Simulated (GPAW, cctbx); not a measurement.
# VSe2: deformation density and structure factors from DFT

Question: by how much does bonding change the X-ray structure factors of VSe2, how firmly does DFT give the change, and what does a routine refinement make of it?

**Measured cell.** a = 3.356 Å, c = 6.104 Å, by powder X-ray diffraction (“Electronic transport and specific heat of 1T- VSe2”, 2008, arxiv:0808.1332).

The structure was built from the CdI2 structure type, with a starting volume within about 10 % of a database entry's, and then relaxed; it need not be the stable form. All numbers below are calculated, apart from the measured values cited.

**1. Relax the structure**

The density hangs on the geometry, so cell and atoms are relaxed first, with the symmetry held. The cutoff is set higher than for the density because stress converges slowly with plane waves.

Settings: GPAW 26.7.0, PBE, 570 eV, 5×5×3 k-points (along the axes of the calculation cell), Fermi–Dirac width 0.05 eV, spin-polarised, BFGS to 0.03 eV/Å.

```text
cell
1.0
     3.636040351    0.000000000    0.000000000
    -1.818020176    3.148903313    0.000000000
     0.000000000    0.000000000    5.788651075
V Se
1 2
Direct
0.000000000 0.000000000 0.000000000
0.333333333 0.666666667 0.250000000
0.666666667 0.333333333 0.750000000
```

```console
$ OMP_NUM_THREADS=1 mpirun -n 4 gpaw python run.py > gpaw.log
```

```text
BFGS:    0      -17.343603        0.788836
BFGS:    1      -17.360899        0.717775
BFGS:    2      -17.466924        0.773868
BFGS:    3      -17.495405        0.835066
...
BFGS:   10      -17.573082        0.354253
BFGS:   11      -17.589041        0.198811
BFGS:   12      -17.595191        0.015837
cell  3.3456 3.3456 6.8160  90.00 90.00 120.00
volume 66.072 A^3, largest force 0.004 eV/A, largest stress 0.12 GPa
```

The cell moved far, while the k-mesh and basis were chosen for the start, so the final shape may be somewhat biased.

After 12 steps the volume has changed by -0.3 % and the energy by -0.252 eV; the largest stress left is 0.12 GPa. It took 62 s on 4 cores of Arm Neoverse V2 (shared host), peak memory 0.92 GiB.

Relaxed structure: P-3m1 (no. 164), a = 3.3456 Å, b = 3.3456 Å, c = 6.8160 Å, α = 90.00°, β = 90.00°, γ = 120.00°.

```csv
atom,mult.,x,y,z
Se1,2,1/3,2/3,0.2321
V1,1,0,0,0
```

The relaxed a is -0.3 % from the measured value and c +11.7 %; the calculation has no thermal expansion or zero-point motion.

**2. Density and charge transfer**

X-rays see the whole electron density, so the PAW density is rebuilt with its core regions. Subtracting spherical free atoms from the same code cancels the cores and leaves the deformation density Δρ, the part due to bonding.

Settings: PBE, 450 eV, 7×7×3 k-points (along the axes of the calculation cell), Fermi–Dirac width 0.05 eV, spin-polarised; primitive cell of 3 atoms.

```console
$ OMP_NUM_THREADS=1 mpirun -n 4 gpaw python run.py > gpaw.log
```

```text
|iter:   1|       0s |  -17.676127 | +0.24 |       |  +2.0019|
|iter:   2|       1s |  -17.634367 | -1.22 | -1.00 |  +1.9470|
|iter:   3|       1s |  -21.302620 | -0.59 | -1.02 |  +1.0356|
...
|iter:  12|       6s |  -17.581768c| -6.34 | -3.84 |  +0.6542|
|iter:  13|       7s |  -17.581766c| -7.36 | -4.55c|  +0.6537|
|iter:  14|       7s |  -17.581765c| -7.68c| -4.94c|  +0.6536|
```

```text
grid (36, 36, 70)  electrons 91.000  moved by bonding 0.579 e
deformation density beyond 0.5 A of the nuclei: max 0.093, min -0.128 e/A^3
atom        x       y       z   Voronoi charge  moment
Se1    0.3333  0.6667  0.2321      0.002      -0.04
Se2    0.6667  0.3333  0.7679      0.002      -0.04
V 3    0.0000  0.0000  0.0000     -0.003       0.67
mean inner potential of superposed free atoms 16.202 V
total magnetic moment 0.654 muB
```

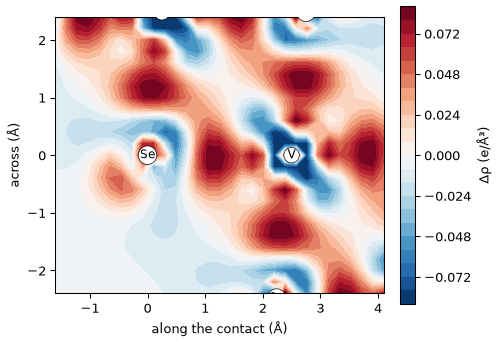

Deformation density in a plane through the shortest contact of the Se atom at the origin; red gains electrons, blue loses them.

Hardly any net charge crosses the Voronoi midplanes, which need not mean no transfer: free-atom tails already reach into the neighbours' cells. Along the shortest contact from the Se atom at the map's origin, Se–V at 2.50 Å, Δρ is +0.09 e/Å³ at the midpoint and highest, +0.09, 1.12 Å from Se (points within 0.5 Å of a nucleus left out): a bond charge, the mark of covalency. At the midpoints of other shortest contacts it is 0.00 (Se–Se, 3.35 Å) e/Å³. Point values carry grid noise of about 0.01 e/Å³. The cell's moment is 0.65 μB; the largest inside an atomic sphere is 0.67 μB. The run needed 14 iterations, 10 s.

**3. From the density to structure factors**

The Fourier components of Δρ, added to those of the free atoms, give the static X-ray structure factors; the Mott–Bethe relation turns them into the Fourier components V of the potential that fast electrons feel.

```text
static structure factors of the conventional cell: F in electrons, V (Mott-Bethe) in volts
   h  k  l      d  |F| table  |F| free   |F| DFT   change   |V| free  |V| DFT  change %
   0  0  1  6.8160    28.770    28.807    28.989    0.183     5.937    5.349     -9.9
   0  0  2  3.4080    38.389    38.433    38.477    0.044     3.905    3.870     -0.9
   1  0  0  2.8974    10.246    10.317    10.315   -0.002     0.398    0.399      0.3
   1  0  1  2.6665    32.987    33.089    33.211    0.122     3.084    3.023     -1.9
   1  0 -1  2.6665    61.618    61.589    61.698    0.109     7.942    7.889     -0.7
   0  0  3  2.2720     0.967     1.046     1.341    0.296     0.532    0.638     19.9
   1  0  2  2.2074    31.385    31.319    31.191   -0.129     3.940    3.984      1.1
   1  0 -2  2.2074    51.429    51.370    51.244   -0.127     6.062    6.105      0.7
   1  0  3  1.7879    61.710    61.620    61.378   -0.242     6.256    6.310      0.9
   1  0 -3  1.7879    16.617    16.632    16.685    0.053     1.030    1.018     -1.1
   0  0  4  1.7040    56.530    56.440    56.073   -0.367     5.593    5.667      1.3
   1  1  0  1.6728    60.721    60.624    60.532   -0.092     5.897    5.915      0.3
   1  1  1  1.6246    18.995    18.958    18.842   -0.116     2.141    2.162      1.0
   1  1  2  1.5017    30.268    30.205    30.206    0.001     2.045    2.045     -0.0
```

The largest X-ray change is -0.37 e on 004, 0.7 % of |F|. For electrons V goes as (Z − F)/g², and among components above 0.1 V the largest relative change is this: |V| of 003 moves by +19.9 % (0.53 to 0.64 V) against +28.3 % in |F|. The last three rows still change by up to 0.12 e; the table stops while the angles are still low. The tabulated Hartree–Fock atoms differ from the free DFT atoms by up to 0.10 e, so the choice of reference atom matters too.

**4. Which functional?**

The same geometry is run with other functionals, to see whether the bonding signal is larger than the spread between approximations. Free atoms are LDA for LDA and PBE otherwise; meta-GGAs and hybrids keep PBE cores. Any other changed setting is in the row's label.

| run | ΔF 004 (e) | ΔF 003 (e) | ΔF 103 (e) | q(V) (e) | moved (e) | time |
| --- | --- | --- | --- | --- | --- | --- |
| PBE | -0.367 | +0.296 | -0.242 | -0.003 | 0.579 | 10 s |
| LDA | -0.361 | +0.303 | -0.237 | -0.011 | 0.555 | 9.7 s |
| revPBE | -0.369 | +0.286 | -0.247 | +0.003 | 0.596 | 10 s |
| r2SCAN | -0.373 | +0.306 | -0.242 | +0.067 | 0.622 | 29 s |
| PBE 4×4×2 | -0.371 | +0.296 | -0.249 | -0.012 | 0.581 | 8.1 s |
| PBE 300 eV | -0.368 | +0.298 | -0.243 | +0.026 | 0.580 | 6 s |
| PBE 650 eV | -0.366 | +0.295 | -0.242 | +0.010 | 0.582 | 12 s |
| PBE 3×3×2 | -0.354 | +0.255 | -0.246 | -0.018 | 0.558 | 8.4 s |
| PBE 150 eV (unsound) | -0.402 | +0.321 | -0.275 | 0.000 | 0.611 | 4.1 s |

At the base's settings ΔF(004) spans -0.373 to -0.361 e, a spread of 3 % of the PBE value; over the three listed reflections the spread is at most 7 %, so sign and size hold across the functionals. The magnetic state differs between the runs (cell moments PBE 0.65, LDA 0.54, revPBE 0.69, r2SCAN 1.07, PBE 4×4×2 0.12, PBE 300 eV 0.65, PBE 650 eV 0.65, PBE 3×3×2 0.00 μB), and that enters the spread. HSE06 4×4×2 gave no result (timeout). The run marked unsound (cutoff far too low) misses ΔF(004) by 0.035 e. Times are from shared hosts.

**5. Refining ordinary atoms against data with bonding**

Routine crystallography fits spherical atoms. To see the bias, intensities are simulated from tabulated atoms plus the DFT change ΔF, so that bonding alone can misfit (3012 reflections of the full sphere, merged to the counts below, to 0.45 Å, 0.5 % proportional noise plus counting noise, assumed isotropic U as listed, Δρ smeared by the mean U) and refined with cctbx over different ranges.

| range | data | R1 | GooF | U Se1 (true 0.0048) | U V1 (true 0.0055) | largest shift (Å) | Δρ max, min (e/Å³) |
| --- | --- | --- | --- | --- | --- | --- | --- |
| all data | 334 | 0.0032 | 1.08 | 0.0048 | 0.0055 | 0.0001 | 0.20, -0.23 |
| low resolution, d > 0.84 | 64 | 0.0031 | 1.56 | 0.0048 | 0.0056 | 0.0002 | 0.09, -0.08 |
| high order, d < 0.75 | 248 | 0.0034 | 0.87 | 0.0048 | 0.0055 | 0.0001 | 0.11, -0.16 |
| occupancies free, d > 0.7 | 102 | 0.0027 | 1.35 | 0.0047 | 0.0055 | 0.0000 | 0.11, -0.12 |

With all data GooF is 1.08, diluted by the many high-angle data; the misfit shows at low resolution; the top residual peak lies 1.12 Å from Se and 1.41 Å from V, between them. No U is off by more than 3 s.u. at low resolution. With Se1 held at 1 and the scale free, the other occupancies refine to V1 0.999(0.002), within three s.u. of full.

**6. Answer**

Bonding moves 0.58 e in the primitive cell of VSe2 and changes the structure factors of the conventional cell in the table above by at most 0.37 e (004, 0.7 %). The shortest bond, Se–V, has Δρ = +0.09 e/Å³ at its midpoint, a covalent bond charge. At the base's settings ΔF(004) spans -0.373 to -0.361 e, a spread of 3 % of the PBE value; over the three listed reflections the spread is at most 7 %, so sign and size hold across the functionals. With all data GooF is 1.08, diluted by the many high-angle data. Limits: static density, frozen cores, no spin–orbit coupling; a ferromagnetic start is the only order tried, and the real ground state may be antiferromagnetic or insulating.

[Outputs are excerpts: Python notices, other lines and further rows are left out; steps that failed or that the build refused (PBEsol, TPSS) are not shown.]

[Logs are printed without paths, hosts, clocks, repeated set-up lines and the standing remarks that a program may print on its own settings, such as how far it seeks lower states.]
